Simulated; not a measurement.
Run report: Ta$_{2}$Be, single-point calculation

System: Ta$_{2}$Be (I4/mcm, 6 atoms in the cell).
Method: DFT, PBE, plane waves, PAW, no spin polarisation.

The structure derives from a Materials Project entry. Figures and captions count atoms from 1; the log counts them from 0 in places.

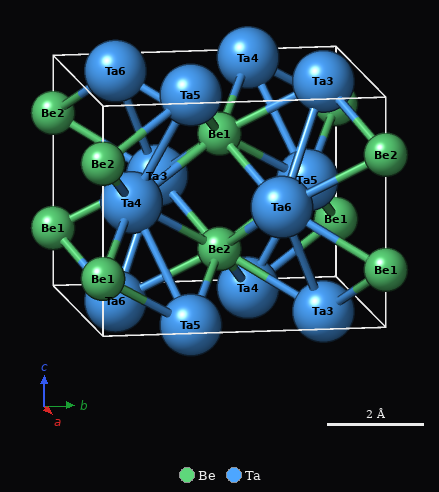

*The structure (ball-and-stick view of the cell 2 times as large as that of the calculation, set on its symmetry axes, seen slightly off an axis; atoms are numbered from 1 in the order of the input).*

### Input
```yaml
crystal:
  lattice:
    - [-3.0161692427, 3.0161692427, 2.4559230854]
    - [3.0161692427, -3.0161692427, 2.4559230854]
    - [3.0161692427, 3.0161692427, -2.4559230854]
  atoms:
    - { symbol: Be, position: [0.25, 0.25, 0.0] }
    - { symbol: Be, position: [0.75, 0.75, 0.0] }
    - { symbol: Ta, position: [0.8391679669, 0.6608320331, 0.5] }
    - { symbol: Ta, position: [0.6608320331, 0.1608320331, 0.8216640662] }
    - { symbol: Ta, position: [0.3391679669, 0.8391679669, 0.1783359338] }
    - { symbol: Ta, position: [0.1608320331, 0.3391679669, 0.5] }
basis:
  ecutwfc: "400 eV"
kpoints:
  mp_grid: { grid: [10, 10, 10] }
hamiltonian:
  xc: pbe
scf:
  occupations: { method: gaussian, width: 0.1 }
  mixing: { preconditioner: kerker_dos }
output:
  forces: true
  eigenvalues: true
  stress: true
```

Machine: 4 threads of Intel Xeon Gold (Sapphire Rapids), 16 GiB of memory available, shared host.

Launch command:
```bash
dft run input.yaml --threads 4 --pin off --max-ram 10240MiB --backend cpu --events-out ev --progress --plain --runs-dir out
```

### Output
```
Warning: basis.ecutwfc = 400 eV is below the records' recommended 420 eV, and the density's cutoff is lower with it unless basis.ecutrho_ratio is high enough to keep the records' density cutoff: compare with a run at a higher cutoff
Engine: dft, x86_64-unknown-linux-gnu
Pseudopotentials: kind: paw
Pseudopotential: Be, paw, valence charge 2, recommended cutoff 420 eV (normal), Be.paw
Pseudopotential: Ta, paw, valence charge 13, recommended cutoff 420 eV (normal), Ta.paw
Functional definition: PBE
  parameter kappa = 0.804
  parameter beta = 0.06672455060314922
  exchange = pbe_x(kappa = kappa, mu = beta*pi^2/3)
  correlation = pbe_c(beta = beta)
Crystal: 6 atoms, lattice volume = 89.369 Å³
Basis set: ecut = 400 eV, 1585 PW (Γ), exchange–correlation on 72×72×72 points (8 copies of the dense FFT grid, shifted against one another)
Bands: 34, of which v1, the nominal top of the filled ones, is band 28 counted from 1 (27 counted from 0)
Symmetry: 16 space group operations
Space group: I4/mcm (ITA 140), of the structure as read, at distance tolerance 4.5e-5 Å
k-points: 102 of 1000
Non-local potential: Be, projectors of the file, l = 0: 2, l = 1: 2, l = 2: 1
Non-local potential: Ta, projectors of the file, l = 0: 3, l = 1: 2, l = 2: 2, l = 3: 1
PAW form: soft (Blöchl's): semilocal exchange-correlation on the pseudo side does not see the compensation charge
PAW one-centre angular grid: Be, 110 points (default); XC on 64 Gauss nodes
PAW one-centre angular grid: Ta, 590 points (default); XC on 64 Gauss nodes
Initial density: superposition of atomic densities (neutral atoms: chi_scale 0, normalization atom), corrected by the library's trained network
Initial wavefunctions: pseudopotential atomic-orbital guess
Functional: x = pbe(κ = 0.804, μ = 0.2195149727645171), c = pbe(β = 0.06672455060314922)
SCF iter   1: F=—  HF=-39915.542772 eV  |F-HF|=—  |Δ(HF+E_count)|=         —  Δρ=5.51e-3  dr2=5.03e-2  ethr=1.77e-3  ⟨swp⟩=5.5  Hψ=14166  notcnv=0
SCF iter   2: F=—  HF=-39915.534717 eV  |F-HF|=—  |Δ(HF+E_count)|=   8.05e-3  Δρ=3.46e-3  dr2=2.24e-2  ethr=8.98e-5  ⟨swp⟩=1.0  Hψ=4284  notcnv=0
SCF iter   3: F=—  HF=-39915.529703 eV  |F-HF|=—  |Δ(HF+E_count)|=   5.01e-3  Δρ=5.17e-4  dr2=2.15e-4  ethr=4.00e-5  ⟨swp⟩=2.0  Hψ=4609  notcnv=0
SCF iter   4: F=—  HF=-39915.529640 eV  |F-HF|=—  |Δ(HF+E_count)|=   6.24e-5  Δρ=1.49e-4  dr2=5.02e-5  ethr=3.83e-7  ⟨swp⟩=2.6  Hψ=5839  notcnv=0
SCF iter   5: F=—  HF=-39915.529642 eV  |F-HF|=—  |Δ(HF+E_count)|=   1.47e-6  Δρ=2.64e-5  dr2=5.35e-7  ethr=8.97e-8  ⟨swp⟩=2.0  Hψ=4606  notcnv=0
SCF iter   6: F=-39915.529642 eV  HF=-39915.529642 eV  |F-HF|=1.00e-8  |Δ(HF+E_count)|=   3.90e-8  Δρ=5.64e-6  dr2=2.77e-8  ethr=1.79e-10  ⟨swp⟩=9.2  Hψ=15210  notcnv=0
SCF 1 converged in 6 iterations: F = -39915.529642 eV  dr2 = 2.77e-8
  greatest PAW one-centre occupation: 0.999 electrons in one spin orbital (limit 2), on the Ta atom at site 5 (counted from 0), in its partial waves of l = 0
SCF converged after 6 iterations
Free energy (F): -39915.529642 eV
Harris-Foulkes:  -39915.529642 eV  (|F-HF|=1.00e-8)
Internal energy: -39915.508544 eV  (E = F + TS)
E sigma→0 (E₀):  -39915.519093 eV
Entropy (-TS):   -0.021098 eV (-3.516 meV/atom)
Fermi energy:    16.077764 eV
--- Per-component energies (eV) ---
  E_band       = -499.488538
  E_kinetic    = 1501.221403
  E_local      = -2579.999703  (includes V_loc(G=0)·N_el)
  E_nonlocal   = 65.780588
  E_hartree    = 912.068848
  E_xc         = -912.713964
  E_vxc        = -856.767879  (∫ρ·V_xc dr)
  E_paw        = -33704.895305  (= ΣΔE_a)
  E_vpaw       = -453.862305  (= ΣTr[D̂ρ^β])
  E_aug_tail   = 0.000906  (compensation charges beyond the density's cutoff)
  E_ewald      = -5196.971315
  E_smearing   = -0.021098  (= −TS)
  E_closure    = -0.000000  (closes the sum)
  Σ components = -39915.529642   (vs F -39915.529642, Δ=0.00e0)
--- Forces (eV/Å), atoms counted from 1 ---
  atom   1  Be     0.00000000     0.00000000     0.00000000
  atom   2  Be    -0.00000000     0.00000000    -0.00000000
  atom   3  Ta     0.00018729    -0.00018729    -0.00000000
  atom   4  Ta     0.00018729     0.00018729     0.00000000
  atom   5  Ta    -0.00018729    -0.00018729    -0.00000000
  atom   6  Ta    -0.00018729     0.00018729     0.00000000
  max |Σ_I F_I| component: 3.12e-17 eV/Å
--- Stress (GPa, compression-positive) ---
        0.008550      -0.000000      -0.000000
       -0.000000       0.008550       0.000000
       -0.000000       0.000000       0.006251
  P = ⅓ Tr σ = 0.0078 GPa (0.078 kbar)
--- Band table (eV; the first three rows and the last of 102) ---
  k-point 0: bands = ["-51.1321", "-51.0779", "-51.0188", "-51.0188", "-18.0177", "-17.9360", "-17.7850", "-17.7850", "-17.6972", "-17.6972", "-17.5349", "-17.5266", "-17.4411", "-17.2006", "-17.2006", "-17.1771", "7.8918", "12.5609", "13.1074", "13.9605", "13.9605", "13.9609", "14.6506", "14.6506", "15.0366", "15.1318", "15.4385", "15.4385", "17.2457", "17.4362", "17.6775", "18.2852", "18.2852", "19.7364"]
  k-point 1: bands = ["-51.1301", "-51.0778", "-51.0209", "-51.0188", "-18.0078", "-17.9470", "-17.8038", "-17.7850", "-17.6960", "-17.6773", "-17.5275", "-17.5034", "-17.4494", "-17.2209", "-17.2009", "-17.1809", "8.0058", "12.6177", "12.8795", "13.9629", "13.9796", "14.0780", "14.4197", "14.4886", "15.1031", "15.2492", "15.3831", "15.4789", "17.2925", "17.5207", "17.6602", "18.0962", "18.1749", "19.9157"]
  k-point 2: bands = ["-51.1249", "-51.0770", "-51.0270", "-51.0188", "-17.9831", "-17.9626", "-17.8433", "-17.7851", "-17.6897", "-17.6360", "-17.5140", "-17.4676", "-17.4506", "-17.2752", "-17.2022", "-17.1926", "8.3390", "12.4890", "12.7844", "13.5215", "13.9550", "14.0351", "14.2070", "14.8182", "14.9238", "15.2087", "15.4132", "15.5854", "17.3940", "17.7266", "17.7406", "17.7491", "17.8895", "19.9471"]
  k-point 101: bands = ["-51.0653", "-51.0632", "-51.0632", "-51.0568", "-18.0680", "-18.0244", "-17.7686", "-17.6509", "-17.6271", "-17.5946", "-17.5946", "-17.3774", "-17.3653", "-17.3653", "-17.2832", "-17.2832", "11.4633", "11.6064", "11.6064", "12.0341", "13.7640", "14.2098", "14.3467", "14.3467", "15.0529", "15.4672", "16.0024", "16.0149", "16.6152", "16.6152", "17.4369", "17.7638", "18.4545", "18.4545"]
```

### Key numbers

| quantity | value |
| --- | --- |
| outcome | converged |
| space group (tolerance 0.01 Å) | I4/mcm (140) |
| electrons treated | 56 |
| free energy | −39915.5296 eV |
| Fermi energy | 16.078 eV |
| gap on the k-point mesh | none (metallic) |
| pressure | 0.01 GPa |
| largest force (length of the vector) | under 0.001 eV/Å |
| wall time | 2.7 s (CPU time 7.5 s) |
| peak memory | 0.57 GiB |

### Notes

Settings chosen away from the usual ones: scf.mixing.preconditioner set to kerker_dos; basis.ecutwfc set to 400 eV (from 420). These settings are looser than, or depart from, a standard set-up, so the numbers are not reference values for this system. Warnings of the run: the cutoff is below the recommended one. Spin–orbit coupling is left out, which matters for Ta.
